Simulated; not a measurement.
# Counting the atoms in a cell of S

S (space group Fm3̄m, No. 225), a = 3.907 Å. The picture shows the structure after relaxing cell and atoms with PBEsol.

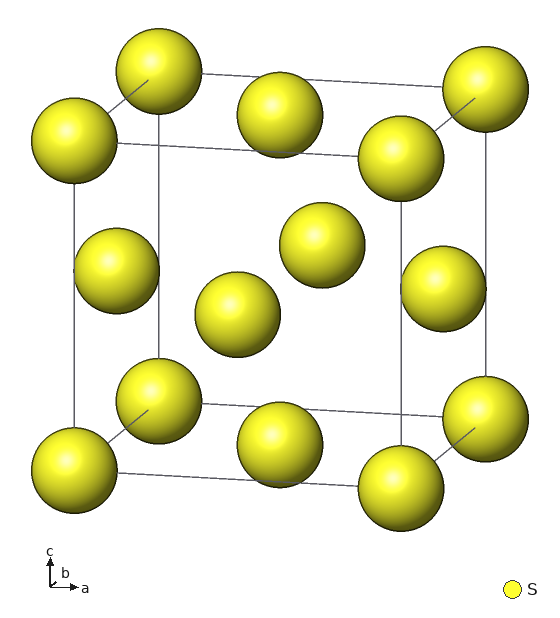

The picture shows more atoms than one cell owns: a corner is shared by eight cells, an edge by four and a face by two. That gives:

```
element        place  drawn  share of each  atoms
      S  at a corner      8            1/8      1
      S    on a face      6            1/2      3
```

So the cell holds 4 S.

Its volume is 59.65 Å³ and the atoms in it weigh 128.24 u, so the density is 128.24 × 1.6605 / 59.65 = 3.57 g/cm³.

Whether S takes this structure at room conditions isn't tested here.

The underlying crystal structure is not the ambient form of S, or its cell was measured under non-ambient conditions.

Measured cost: 2.3 s on 4 threads of Arm Neoverse V1, shared host (cell relaxation, PBEsol, S, 1 atom, k-mesh 20×20×20, cutoff 420 eV).
